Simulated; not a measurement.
# CaMg: a changed input and its effect

System: CaMg (2 atoms in the cell).
Method of the first run: DFT LDA, scalar-relativistic, plane waves, PAW, no spin polarisation.

The structure derives from a Materials Project entry. Text and figures count atoms from 1; the logs count them from 0 in places.

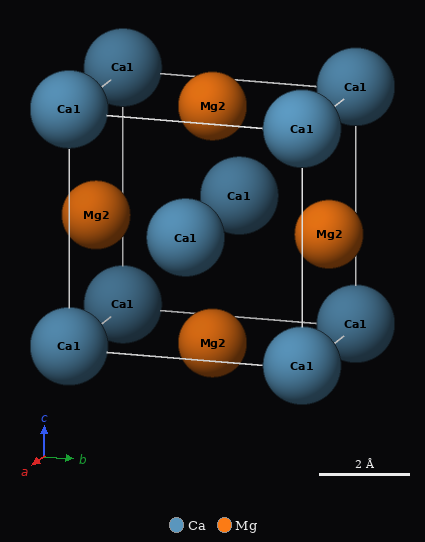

The structure (spheres-only view of the cell 2 times as large as that of the calculation, set on its symmetry axes, seen slightly off an axis; atoms are numbered from 1 in the order of the input).

**Input file, the first run**
```yaml
crystal:
  lattice:
    - [3.8582716525, 0.0, 0.0]
    - [0.0, 3.8582716525, 0.0]
    - [0.0, 0.0, 3.8582716525]
  atoms:
    - { symbol: Ca, position: [0.0, 0.0128258732, 0.0128258732] }
    - { symbol: Mg, position: [0.5, 0.4788506338, 0.4788506338] }
basis:
  ecutwfc: 520.0
kpoints:
  mp_grid: { grid: [12, 12, 12] }
hamiltonian:
  xc: lda
scf:
  occupations: { method: gaussian, width: 0.15 }
output:
  forces: true
  stress: true
  eigenvalues: true
```

Launched with:
```bash
dft run input.yaml --threads 1 --pin off --max-ram 2048MiB --backend cpu --events-out ev --progress --plain --runs-dir out
```

Hardware: 1 thread of AMD EPYC (Zen 5), 32 GiB of memory available, shared host.

**Output, shortened to warnings, some set-up lines, iterations and results (the first run)**
```
Basis set: ecut = 520 eV, 1551 PW (Γ)
Symmetry: 4 space group operations
k-points: 301 of 1728 (time reversal used)
Initial density: superposition of atomic densities (neutral atoms: chi_scale 0, normalization atom), corrected by the library's trained network
[...]
SCF iter   1: F=—  HF=-3674.385704 eV  |F-HF|=—  |Δ(HF+E_count)|=         —  Δρ=4.84e-3  dr2=5.41e-3  ethr=1.77e-3  ⟨swp⟩=5.8  Hψ=25625  notcnv=0
SCF iter   2: F=—  HF=-3674.382067 eV  |F-HF|=—  |Δ(HF+E_count)|=   3.64e-3  Δρ=2.28e-3  dr2=1.45e-3  ethr=2.70e-5  ⟨swp⟩=2.0  Hψ=8110  notcnv=0
SCF iter   3: F=—  HF=-3674.381738 eV  |F-HF|=—  |Δ(HF+E_count)|=   3.28e-4  Δρ=3.59e-4  dr2=3.87e-5  ethr=7.25e-6  ⟨swp⟩=2.0  Hψ=7251  notcnv=0
SCF iter   4: F=—  HF=-3674.381751 eV  |F-HF|=—  |Δ(HF+E_count)|=   1.25e-5  Δρ=1.01e-4  dr2=5.42e-6  ethr=1.93e-7  ⟨swp⟩=2.0  Hψ=5718  notcnv=0
SCF iter   5: F=—  HF=-3674.381750 eV  |F-HF|=—  |Δ(HF+E_count)|=   1.06e-6  Δρ=1.49e-5  dr2=1.00e-7  ethr=2.71e-8  ⟨swp⟩=2.0  Hψ=5824  notcnv=0
SCF iter   6: F=-3674.381750 eV  HF=-3674.381750 eV  |F-HF|=2.98e-10  |Δ(HF+E_count)|=   6.29e-9  Δρ=1.75e-6  dr2=6.88e-10  ethr=5.00e-10  ⟨swp⟩=5.1  Hψ=18698  notcnv=0
SCF 1 converged in 6 iterations: F = -3674.381750 eV  dr2 = 6.88e-10
SCF converged after 6 iterations
Free energy (F): -3674.381750 eV
Harris-Foulkes:  -3674.381750 eV  (|F-HF|=2.98e-10)
Internal energy: -3674.362544 eV  (E = F + TS)
E sigma→0 (E₀):  -3674.372147 eV
Entropy (-TS):   -0.019206 eV (-9.603 meV/atom)
Fermi energy:    5.714245 eV
--- Per-component energies (eV) ---
  E_band       = -513.098219
  E_kinetic    = 352.339423
  E_local      = -2440.108393  (includes V_loc(G=0)·N_el)
  E_nonlocal   = 164.168479
  E_hartree    = 855.605750
  E_xc         = -162.711106
  E_vxc        = -205.737122  (∫ρ·V_xc dr)
  E_paw        = -1087.681735  (= ΣΔE_a)
  E_vpaw       = -94.972056  (= ΣTr[D̂ρ^β])
  E_aug_tail   = -0.000004  (compensation charges beyond the density's cutoff)
  E_ewald      = -1356.408603
  E_core_change = 0.433645  (= ΣΔE_core)
  E_smearing   = -0.019206  (= −TS)
  E_closure    = -0.000000  (closes the sum)
  Σ components = -3674.381750   (vs F -3674.381750, Δ=0.00e0)
--- Forces (eV/Å), atoms counted from 1 ---
  atom   1  Ca     0.00000000    -0.33290162    -0.33290162
  atom   2  Mg     0.00000000     0.33290353     0.33290353
  max |Σ_I F_I| component: 1.90e-6 eV/Å
--- Stress (GPa, compression-positive) ---
        0.400905      -0.000000      -0.000000
       -0.000000       0.205567       0.284138
       -0.000000       0.284138       0.205567
  P = ⅓ Tr σ = 0.2707 GPa (2.707 kbar)
```

For the second run the input was changed thus:
```diff
-    - { symbol: Ca, position: [0.0, 0.0128258732, 0.0128258732] }
-    - { symbol: Mg, position: [0.5, 0.4788506338, 0.4788506338] }
+    - { symbol: Ca, position: [0.0, 0.0085505821, 0.0] }
+    - { symbol: Mg, position: [0.5, 0.4859004225, 0.5] }
```

Predict how the results change.

With the same functional and potentials, the second run lies 16.9 meV per atom lower. The pressure goes from 0.27 to 0.08 GPa. The largest force goes from 0.471 to 0.218 eV/Å. The number of SCF iterations is the same. The irreducible k-points go from 301 to 196.

**Output, shortened to warnings, some set-up lines, iterations and results (the second run)**
```
Basis set: ecut = 520 eV, 1551 PW (Γ)
Symmetry: 8 space group operations
k-points: 196 of 1728 (time reversal used)
Initial density: superposition of atomic densities (neutral atoms: chi_scale 0, normalization atom), corrected by the library's trained network
[...]
SCF iter   1: F=—  HF=-3674.419453 eV  |F-HF|=—  |Δ(HF+E_count)|=         —  Δρ=4.82e-3  dr2=5.34e-3  ethr=1.77e-3  ⟨swp⟩=5.8  Hψ=16616  notcnv=0
SCF iter   2: F=—  HF=-3674.415808 eV  |F-HF|=—  |Δ(HF+E_count)|=   3.64e-3  Δρ=2.26e-3  dr2=1.40e-3  ethr=2.67e-5  ⟨swp⟩=2.0  Hψ=5327  notcnv=0
SCF iter   3: F=—  HF=-3674.415480 eV  |F-HF|=—  |Δ(HF+E_count)|=   3.28e-4  Δρ=3.52e-4  dr2=3.53e-5  ethr=7.00e-6  ⟨swp⟩=2.0  Hψ=4722  notcnv=0
SCF iter   4: F=—  HF=-3674.415493 eV  |F-HF|=—  |Δ(HF+E_count)|=   1.32e-5  Δρ=9.39e-5  dr2=4.61e-6  ethr=1.77e-7  ⟨swp⟩=2.0  Hψ=3721  notcnv=0
SCF iter   5: F=-3674.415492 eV  HF=-3674.415492 eV  |F-HF|=4.20e-8  |Δ(HF+E_count)|=   9.19e-7  Δρ=1.36e-5  dr2=9.06e-8  ethr=2.31e-8  ⟨swp⟩=2.0  Hψ=3973  notcnv=0
SCF iter   6: F=-3674.415492 eV  HF=-3674.415492 eV  |F-HF|=1.58e-10  |Δ(HF+E_count)|=   9.85e-9  Δρ=1.54e-6  dr2=5.02e-10  ethr=4.53e-10  ⟨swp⟩=3.3  Hψ=11501  notcnv=0
SCF 1 converged in 6 iterations: F = -3674.415492 eV  dr2 = 5.02e-10
SCF converged after 6 iterations
Free energy (F): -3674.415492 eV
Harris-Foulkes:  -3674.415492 eV  (|F-HF|=1.58e-10)
Internal energy: -3674.396341 eV  (E = F + TS)
E sigma→0 (E₀):  -3674.405917 eV
Entropy (-TS):   -0.019151 eV (-9.575 meV/atom)
Fermi energy:    5.716514 eV
--- Per-component energies (eV) ---
  E_band       = -513.060091
  E_kinetic    = 352.263144
  E_local      = -2437.315291  (includes V_loc(G=0)·N_el)
  E_nonlocal   = 164.137408
  E_hartree    = 854.270686
  E_xc         = -162.687693
  E_vxc        = -205.706369  (∫ρ·V_xc dr)
  E_paw        = -1087.682419  (= ΣΔE_a)
  E_vpaw       = -94.980224  (= ΣTr[D̂ρ^β])
  E_aug_tail   = -0.000004  (compensation charges beyond the density's cutoff)
  E_ewald      = -1357.815818
  E_core_change = 0.433645  (= ΣΔE_core)
  E_smearing   = -0.019151  (= −TS)
  E_closure    = 0.000000  (closes the sum)
  Σ components = -3674.415492   (vs F -3674.415492, Δ=0.00e0)
--- Forces (eV/Å), atoms counted from 1 ---
  atom   1  Ca     0.00000000    -0.21767585     0.00000000
  atom   2  Mg     0.00000000     0.21767738     0.00000000
  max |Σ_I F_I| component: 1.53e-6 eV/Å
--- Stress (GPa, compression-positive) ---
        0.103902       0.000000       0.000000
        0.000000       0.019913       0.000000
        0.000000       0.000000       0.103902
  P = ⅓ Tr σ = 0.0759 GPa (0.759 kbar)
```

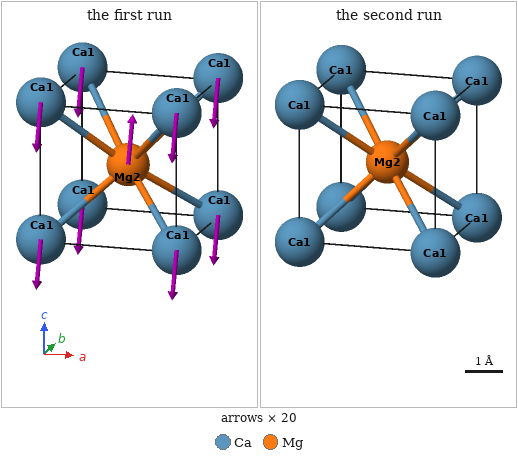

The two input geometries at one scale (ball-and-stick view of the cell of the calculation, seen slightly off an axis). The pink arrows on the first give the shifts of the atoms relative to the cell, with their mean removed, magnified 20 times. The largest moves, 0.069 Å, are those of Ca1 and Mg2. By element the largest moves are Ca 0.069 Å, Mg 0.069 Å. (The mean shift of all atoms is removed.) The lattice vectors keep their values. Among the contacts that change: Ca1–Mg2 3.494 → 3.393 Å.

**The two runs side by side**

| quantity | the first run | the second run |
| --- | --- | --- |
| outcome | converged | converged |
| free energy per atom (eV) | −1837.1909 | −1837.2077 |
| energy per atom, smearing taken to zero (eV) | −1837.1861 | −1837.2030 |
| gap on the mesh (eV) | 0.00 | 0.00 |
| pressure (GPa) | 0.27 | 0.08 |
| largest force (eV/Å) | 0.471 | 0.218 |
| SCF iterations | 6 | 6 |
| irreducible k-points | 301 | 196 |
| plane waves at Γ | 1551 | 1551 |
| wall time (shared host) | 6.5 s | 5.5 s |
